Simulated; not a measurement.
## Geometry relaxation, with input and output: Cu (part 1 of 2)

- system: Cu (Im-3m, 1 atom in the cell)
- method: DFT r2SCAN, scalar-relativistic, plane waves, PAW, no spin polarisation

The structure was made by swapping elements on the sites of another compound; it need not be a known phase. It belongs to a series of runs on one base structure; here: Au -> Cu on all its sites, cell and atoms relaxed. Figures and captions count atoms from 1; the log counts them from 0 in places.

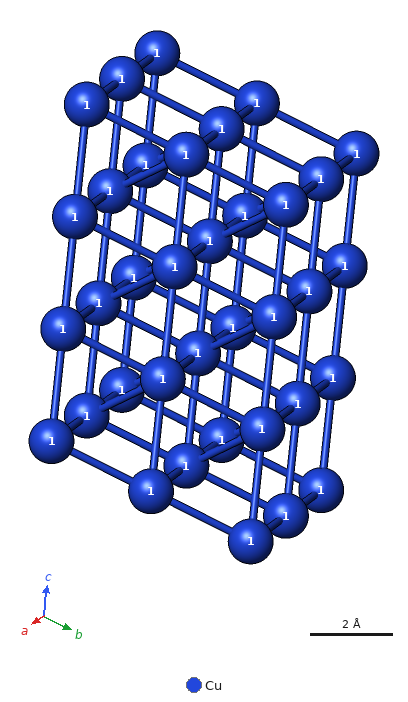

Figure 1. The input geometry (ball-and-stick view of the cell of the calculation, repeated 2 × 2 × 3, seen slightly off an axis; atoms are numbered from 1 in the order of the input). An atom can appear more than once, as a periodic image.

**Input**
```yaml
crystal:
  lattice:
    - [-1.6050559769, 1.6050559769, 1.6050559769]
    - [1.6050559769, -1.6050559769, 1.6050559769]
    - [1.6050559769, 1.6050559769, -1.6050559769]
  atoms:
    - { symbol: Cu, position: [0.0, 0.0, 0.0] }
basis:
  ecutwfc: 500
kpoints:
  mp_grid: { grid: [8, 8, 8] }
hamiltonian:
  xc: r2scan
scf:
  occupations: { method: gaussian, width: 0.1 }
output:
  forces: true
  stress: true
  eigenvalues: true
relax:
  adjacent_minimum: "off"
  f_tol: 0.05
  max_steps: 60
  cell: { stress_tol: 0.5 }
```

Run as:
```bash
dft run input.yaml --threads 1 --pin off --max-ram 2560MiB --backend cpu --events-out ev --progress --plain --runs-dir out
```

**The program's output**
```
Engine: dft, x86_64-unknown-linux-gnu
Pseudopotentials: kind: paw
Pseudopotential: Cu, paw, valence charge 19, recommended cutoff 500 eV (meta_gga), Cu.paw
Functional definition: r2SCAN
  parameter k0 = 0.174
  parameter k1 = 0.065
  parameter a1 = 4.9479
  exchange = r2scan_x(k0 = k0, k1 = k1, a1 = a1)
  correlation = r2scan_c
Crystal: 1 atoms, lattice volume = 16.540 Å³
Basis set: ecut = 500 eV, 429 PW (Γ), exchange–correlation on 96×96×96 points (64 copies of the dense FFT grid, shifted against one another)
Bands: 14, of which v1, the nominal top of the filled ones, is band 10 counted from 1 (9 counted from 0)
Symmetry: 48 space group operations
Space group: Im-3m (ITA 229), of the structure as read, at distance tolerance 2.5e-5 Å
k-points: 29 of 512
Non-local potential: Cu, projectors of the file, l = 0: 3, l = 1: 2, l = 2: 3, l = 3: 1
PAW form: soft (Blöchl's): semilocal exchange-correlation on the pseudo side does not see the compensation charge
PAW frozen core: Cu, regenerated for the run's functional (the file was generated under x = pbe(κ = 0.804, μ = 0.2195149727645171), c = pbe(β = 0.06672455060314922))
PAW one-centre angular grid: Cu, 590 points (default); XC on 160 Gauss nodes
Initial density: superposition of atomic densities (neutral atoms: chi_scale 0, normalization atom), corrected by the library's trained network
Initial wavefunctions: pseudopotential atomic-orbital guess
Functional: x = r2scan, c = r2scan; τ floored in thin density (d = 2e-4 eV/Å³)
SCF iter   1: F=—  HF=-6630.663342 eV  |F-HF|=—  |Δ(HF+E_count)|=         —  Δρ=4.18e-2  dr2=1.71e-1  dr2_τ=1.43e-3  ethr=1.77e-3  ⟨swp⟩=5.5  Hψ=1981  notcnv=0
preconditioner: auto → Kerker (q_TF=auto, 2.792 Å⁻¹)  [metal: Δε(μ)=0.073 eV  Ē_g=14.535 eV  σ=0.100 eV  W_gap=0.40  n_scr=12 (ndim 8)  ℏωp=30.3 eV  f_vac=0.000  D(μ)=1.40/eV (n_scr^D=12)]
SCF iter   2: F=—  HF=-6630.656318 eV  |F-HF|=—  |Δ(HF+E_count)|=   7.02e-3  Δρ=2.47e-2  dr2=4.81e-2  dr2_τ=1.55e-3  ethr=9.00e-4  ⟨swp⟩=2.0  Hψ=901  notcnv=0  defer=12
SCF iter   3: F=—  HF=-6630.638080 eV  |F-HF|=—  |Δ(HF+E_count)|=   1.82e-2  Δρ=8.37e-3  dr2=8.52e-3  dr2_τ=5.44e-5  ethr=2.53e-4  ⟨swp⟩=2.0  Hψ=700  notcnv=0  defer=12
SCF iter   4: F=—  HF=-6630.636022 eV  |F-HF|=—  |Δ(HF+E_count)|=   2.06e-3  Δρ=9.26e-4  dr2=8.97e-5  dr2_τ=5.64e-6  ethr=4.49e-5  ⟨swp⟩=1.1  Hψ=468  notcnv=0  defer=12
SCF iter   5: F=—  HF=-6630.636307 eV  |F-HF|=—  |Δ(HF+E_count)|=   2.85e-4  Δρ=2.93e-4  dr2=8.05e-6  dr2_τ=4.16e-7  ethr=4.72e-7  ⟨swp⟩=2.0  Hψ=671  notcnv=0  defer=12
SCF iter   6: F=—  HF=-6630.636318 eV  |F-HF|=—  |Δ(HF+E_count)|=   1.17e-5  Δρ=7.25e-5  dr2=9.82e-7  dr2_τ=7.28e-9  ethr=4.24e-8  ⟨swp⟩=2.0  Hψ=568  notcnv=0  defer=12
SCF iter   7: F=—  HF=-6630.636319 eV  |F-HF|=—  |Δ(HF+E_count)|=   7.53e-7  Δρ=3.28e-5  dr2=1.40e-7  dr2_τ=1.42e-9  ethr=5.17e-9  ⟨swp⟩=2.0  Hψ=547  notcnv=0  defer=12
SCF iter   8: F=-6630.636319 eV  HF=-6630.636319 eV  |F-HF|=8.64e-11  |Δ(HF+E_count)|=   7.99e-8  Δρ=5.84e-6  dr2=3.55e-9  dr2_τ=2.23e-11  ethr=5.26e-10  ⟨swp⟩=5.9  Hψ=1733  notcnv=0
SCF 1 converged in 8 iterations: F = -6630.636319 eV  dr2 = 3.55e-9
  greatest PAW one-centre occupation: 1.000 electrons in one spin orbital (limit 2), on the Cu atom at site 0 (counted from 0), in its partial waves of l = 0
relax step   1: F+E_penalty+E_count = -6630.63631921 eV  Δ(F+E_penalty+E_count) = +0.000e0 eV  max|allowed force component| = 0.000e0 eV/Å  Δτ_max = 0.0000 Å  P = -22.681 GPa  Ω = 16.540 Å³  (8 SCF iters, dr2 threshold 1.00e-7 eV, accepted)
Crystal: 1 atoms, lattice volume = 14.233 Å³
Basis set: ecut = 500 eV, 369 PW (Γ), exchange–correlation on 96×96×96 points (64 copies of the dense FFT grid, shifted against one another)
Initial density: handed on by an earlier stage of this run
Initial wavefunctions: those handed on with the density
iter 1 solved again at ethr=1.64e-3 eV; its pass at ethr=3.10e-3 eV (dr2=3.11e-1 eV) is discarded
SCF iter   1: F=—  HF=-6630.618754 eV  |F-HF|=—  |Δ(HF+E_count)|=         —  Δρ=5.91e-2  dr2=3.12e-1  dr2_τ=2.11e-1  ethr=1.64e-3  ⟨swp⟩=1.0  Hψ=2715  notcnv=0
preconditioner: auto → none  [insulator: Δε(μ)=0.180 eV  Ē_g=15.808 eV  σ=0.100 eV  W_gap=0.58  n_scr=0 (ndim 8)  ℏωp=32.6 eV  f_vac=0.000  D(μ)=1.39/eV (n_scr^D=18)  ε∞_Penn≈5.3]
SCF iter   2: F=—  HF=-6631.097636 eV  |F-HF|=—  |Δ(HF+E_count)|=   4.79e-1  Δρ=8.53e-2  dr2=5.68e-1  dr2_τ=2.68e-3  ethr=1.64e-3  ⟨swp⟩=2.8  Hψ=791  notcnv=0
SCF iter   3: F=—  HF=-6630.965194 eV  |F-HF|=—  |Δ(HF+E_count)|=   1.32e-1  Δρ=2.65e-2  dr2=5.03e-2  dr2_τ=6.79e-4  ethr=1.64e-3  ⟨swp⟩=2.0  Hψ=752  notcnv=0  defer=12
SCF iter   4: F=—  HF=-6630.952857 eV  |F-HF|=—  |Δ(HF+E_count)|=   1.23e-2  Δρ=6.12e-4  dr2=2.15e-5  dr2_τ=6.25e-6  ethr=2.65e-4  ⟨swp⟩=2.0  Hψ=660  notcnv=0  defer=12
SCF iter   5: F=—  HF=-6630.952928 eV  |F-HF|=—  |Δ(HF+E_count)|=   7.09e-5  Δρ=1.25e-3  dr2=1.02e-4  dr2_τ=3.41e-7  ethr=1.13e-7  ⟨swp⟩=2.0  Hψ=750  notcnv=0  defer=12
SCF iter   6: F=—  HF=-6630.952942 eV  |F-HF|=—  |Δ(HF+E_count)|=   1.39e-5  Δρ=3.01e-4  dr2=6.73e-6  dr2_τ=8.96e-8  ethr=1.13e-7  ⟨swp⟩=2.0  Hψ=563  notcnv=0  defer=12
SCF iter   7: F=-6630.952941 eV  HF=-6630.952941 eV  |F-HF|=3.13e-8  |Δ(HF+E_count)|=   2.32e-7  Δρ=1.29e-5  dr2=1.03e-8  dr2_τ=9.00e-10  ethr=5.26e-10  ⟨swp⟩=5.0  Hψ=1921  notcnv=0
SCF 2 converged in 7 iterations: F = -6630.952941 eV  dr2 = 1.03e-8
relax step   2: F+E_penalty+E_count = -6630.95294143 eV  Δ(F+E_penalty+E_count) = -3.166e-1 eV  max|allowed force component| = 0.000e0 eV/Å  Δτ_max = 0.0000 Å  P = -19.872 GPa  Ω = 14.233 Å³  energy of the carried Pulay correction = +1.880e-3 eV  (7 SCF iters, dr2 threshold 1.00e-7 eV, accepted)
Crystal: 1 atoms, lattice volume = 12.155 Å³
Basis set: ecut = 500 eV, 321 PW (Γ), exchange–correlation on 96×96×96 points (64 copies of the dense FFT grid, shifted against one another)
iter 1 solved again at ethr=1.51e-3 eV; its pass at ethr=3.10e-3 eV (dr2=2.86e-1 eV) is discarded
SCF iter   1: F=—  HF=-6630.810902 eV  |F-HF|=—  |Δ(HF+E_count)|=         —  Δρ=6.21e-2  dr2=2.88e-1  dr2_τ=2.45e-1  ethr=1.51e-3  ⟨swp⟩=1.0  Hψ=2723  notcnv=0
preconditioner: auto → none  [insulator: Δε(μ)=0.259 eV  Ē_g=17.598 eV  σ=0.100 eV  W_gap=0.55  n_scr=0 (ndim 8)  ℏωp=35.3 eV  f_vac=0.000  D(μ)=1.38/eV (n_scr^D=18)  ε∞_Penn≈5.0]
SCF iter   2: F=—  HF=-6631.261197 eV  |F-HF|=—  |Δ(HF+E_count)|=   4.50e-1  Δρ=7.82e-2  dr2=3.89e-1  dr2_τ=2.57e-3  ethr=1.51e-3  ⟨swp⟩=2.6  Hψ=774  notcnv=0
SCF iter   3: F=—  HF=-6631.153742 eV  |F-HF|=—  |Δ(HF+E_count)|=   1.07e-1  Δρ=1.79e-2  dr2=1.75e-2  dr2_τ=2.17e-4  ethr=1.51e-3  ⟨swp⟩=2.1  Hψ=758  notcnv=0  defer=12
SCF iter   4: F=—  HF=-6631.148751 eV  |F-HF|=—  |Δ(HF+E_count)|=   4.99e-3  Δρ=1.35e-3  dr2=2.01e-4  dr2_τ=3.85e-6  ethr=9.19e-5  ⟨swp⟩=2.0  Hψ=670  notcnv=0  defer=12
SCF iter   5: F=—  HF=-6631.148943 eV  |F-HF|=—  |Δ(HF+E_count)|=   1.92e-4  Δρ=2.27e-3  dr2=3.24e-4  dr2_τ=1.09e-6  ethr=1.06e-6  ⟨swp⟩=2.3  Hψ=656  notcnv=0  defer=12
SCF iter   6: F=—  HF=-6631.148911 eV  |F-HF|=—  |Δ(HF+E_count)|=   3.20e-5  Δρ=7.62e-4  dr2=3.74e-5  dr2_τ=1.53e-7  ethr=1.06e-6  ⟨swp⟩=2.1  Hψ=553  notcnv=0  defer=12
SCF iter   7: F=—  HF=-6631.148936 eV  |F-HF|=—  |Δ(HF+E_count)|=   2.54e-5  Δρ=1.26e-5  dr2=5.98e-9  dr2_τ=1.04e-9  ethr=5.26e-10  ⟨swp⟩=5.4  Hψ=2264  notcnv=0
SCF iter   8: F=-6631.148936 eV  HF=-6631.148936 eV  |F-HF|=5.89e-8  |Δ(HF+E_count)|=   3.55e-8  Δρ=3.42e-5  dr2=7.80e-8  dr2_τ=2.70e-10  ethr=3.15e-11  ⟨swp⟩=2.4  Hψ=1427  notcnv=0
SCF 3 converged in 8 iterations: F = -6631.148936 eV  dr2 = 7.80e-8
relax step   3: F+E_penalty+E_count = -6631.14893628 eV  Δ(F+E_penalty+E_count) = -1.960e-1 eV  max|allowed force component| = 0.000e0 eV/Å  Δτ_max = 0.0000 Å  P = -7.723 GPa  Ω = 12.155 Å³  energy of the carried Pulay correction = +3.834e-3 eV  (8 SCF iters, dr2 threshold 1.00e-7 eV, accepted)
Crystal: 1 atoms, lattice volume = 11.126 Å³
iter 1 solved again at ethr=5.42e-4 eV; its pass at ethr=3.10e-3 eV (dr2=1.03e-1 eV) is discarded
SCF iter   1: F=—  HF=-6631.050893 eV  |F-HF|=—  |Δ(HF+E_count)|=         —  Δρ=3.91e-2  dr2=1.03e-1  dr2_τ=8.38e-2  ethr=5.42e-4  ⟨swp⟩=1.0  Hψ=2686  notcnv=0
preconditioner: auto → none  [metal: Δε(μ)=0.059 eV  Ē_g=18.620 eV  σ=0.100 eV  W_gap=0.30  n_scr=0 (ndim 8)  ℏωp=36.9 eV  f_vac=0.000  D(μ)=1.31/eV (n_scr^D=18)]
SCF iter   2: F=—  HF=-6631.200770 eV  |F-HF|=—  |Δ(HF+E_count)|=   1.50e-1  Δρ=4.93e-2  dr2=1.39e-1  dr2_τ=1.08e-3  ethr=5.42e-4  ⟨swp⟩=2.2  Hψ=743  notcnv=0
SCF iter   3: F=—  HF=-6631.162343 eV  |F-HF|=—  |Δ(HF+E_count)|=   3.84e-2  Δρ=1.19e-2  dr2=6.92e-3  dr2_τ=7.67e-5  ethr=5.42e-4  ⟨swp⟩=2.0  Hψ=749  notcnv=0  defer=12
SCF iter   4: F=—  HF=-6631.160386 eV  |F-HF|=—  |Δ(HF+E_count)|=   1.96e-3  Δρ=7.37e-4  dr2=4.93e-5  dr2_τ=1.13e-6  ethr=3.64e-5  ⟨swp⟩=2.0  Hψ=660  notcnv=0  defer=12
SCF iter   5: F=—  HF=-6631.160520 eV  |F-HF|=—  |Δ(HF+E_count)|=   1.34e-4  Δρ=1.94e-3  dr2=2.12e-4  dr2_τ=5.49e-7  ethr=2.59e-7  ⟨swp⟩=2.0  Hψ=670  notcnv=0  defer=12
SCF iter   6: F=—  HF=-6631.160494 eV  |F-HF|=—  |Δ(HF+E_count)|=   2.61e-5  Δρ=5.82e-4  dr2=1.98e-5  dr2_τ=6.72e-8  ethr=2.59e-7  ⟨swp⟩=2.0  Hψ=553  notcnv=0  defer=12
SCF iter   7: F=—  HF=-6631.160491 eV  |F-HF|=—  |Δ(HF+E_count)|=   2.92e-6  Δρ=5.15e-5  dr2=1.58e-7  dr2_τ=1.15e-9  ethr=1.04e-7  ⟨swp⟩=2.4  Hψ=553  notcnv=0  defer=12
SCF iter   8: F=-6631.160491 eV  HF=-6631.160491 eV  |F-HF|=3.20e-8  |Δ(HF+E_count)|=   1.12e-8  Δρ=2.52e-5  dr2=3.71e-8  dr2_τ=1.25e-10  ethr=5.26e-10  ⟨swp⟩=5.9  Hψ=1930  notcnv=0
SCF 4 converged in 8 iterations: F = -6631.160491 eV  dr2 = 3.71e-8
relax step   4: F+E_penalty+E_count = -6631.16049077 eV  Δ(F+E_penalty+E_count) = -1.155e-2 eV  max|allowed force component| = 0.000e0 eV/Å  Δτ_max = 0.0000 Å  P = +5.658 GPa  Ω = 11.126 Å³  energy of the carried Pulay correction = +4.911e-3 eV  (8 SCF iters, dr2 threshold 1.00e-7 eV, accepted)
Crystal: 1 atoms, lattice volume = 11.494 Å³
iter 1 solved again at ethr=1.03e-4 eV; its pass at ethr=3.10e-3 eV (dr2=1.95e-2 eV) is discarded
```

Run time: a run of the r2SCAN cell relaxation behind this took 19 s of wall time on one thread of AMD EPYC (Zen 3), with a peak memory of 0.36 GiB. The host was shared, so the time is rough. The program was a development build.
